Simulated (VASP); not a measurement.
CdS (Hawleyite), space group F-43m: electronic bands.

Method: PBE; plane waves and PAW (Cd_GW, S_GW) (VASP 6.6.1). Settings: PAW datasets (Cd_GW, S_GW), PAW release PBE 64, 6×6×6 k-mesh, ENCUT 300 eV, ISMEAR 0, SIGMA 0.01 eV.

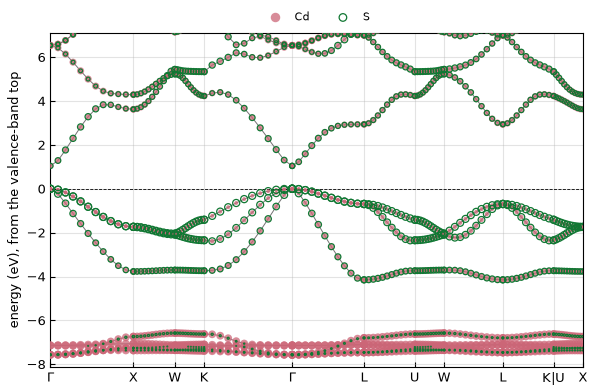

Electronic bands along the path; dots are coloured as in the legend, and their area grows with the weight.

**Question.** Read off the main features.

The 18 valence electrons fill 9 bands exactly, which allows a gap. On this path the gap is direct, 1.04 eV, with the valence top at Γ and the conduction bottom at Γ.

The highest empty bands on the path are converged less tightly, to about 0.1 eV. The electronic bands at the labelled points (eV, zero at the valence-band top; v1 is the highest filled band, c1 the lowest empty one):

```tsv
point	v4	v3	v2	v1	c1	c2	c3	c4
Γ	-7.14	0.00	0.00	0.00	1.04	6.54	6.54	6.54
X	-6.74	-3.77	-1.74	-1.74	3.63	4.29	9.02	10.51
W	-6.58	-3.70	-2.08	-2.04	5.23	5.44	7.14	8.05
K	-6.62	-3.74	-2.35	-1.41	4.23	5.34	8.38	8.92
Γ	-7.14	0.00	0.00	0.00	1.04	6.54	6.54	6.54
L	-6.80	-4.15	-0.69	-0.69	2.94	7.00	7.00	7.32
U	-6.62	-3.74	-2.35	-1.41	4.23	5.34	8.38	8.92
W	-6.58	-3.70	-2.08	-2.04	5.23	5.44	7.14	8.05
L	-6.80	-4.15	-0.69	-0.69	2.94	7.00	7.00	7.32
K	-6.62	-3.74	-2.35	-1.41	4.23	5.34	8.38	8.92
jump to U	-6.62	-3.74	-2.35	-1.41	4.23	5.34	8.38	8.92
X	-6.74	-3.77	-1.74	-1.74	3.63	4.29	9.02	10.51
```

The run (VASP, SCF and bands, PBE, CdS, 2 atoms, k-mesh 6×6×6, cutoff 300 eV) took 8.4 s on 8 MPI ranks of AMD EPYC 7R43 (Zen 3), shared host.

[Lines on the potential files, build, host, timing and source positions are cut from VASP's logs without a mark.]

[Logs are printed without paths, hosts, clocks, repeated set-up lines and the standing remarks that a program may print on its own settings, such as how far it seeks lower states.]

[Hosts, paths, dates, database ids (printed as entryN), source tags and the programs' standing remarks are cut or masked in the printed files.]

[Pressures printed for these runs are not shown converged in the cutoff: they can be off by several GPa and have the wrong sign.]

[In band tables of VASP the shares of atoms and orbitals are scaled to a sum of 1 inside the atoms' spheres.]
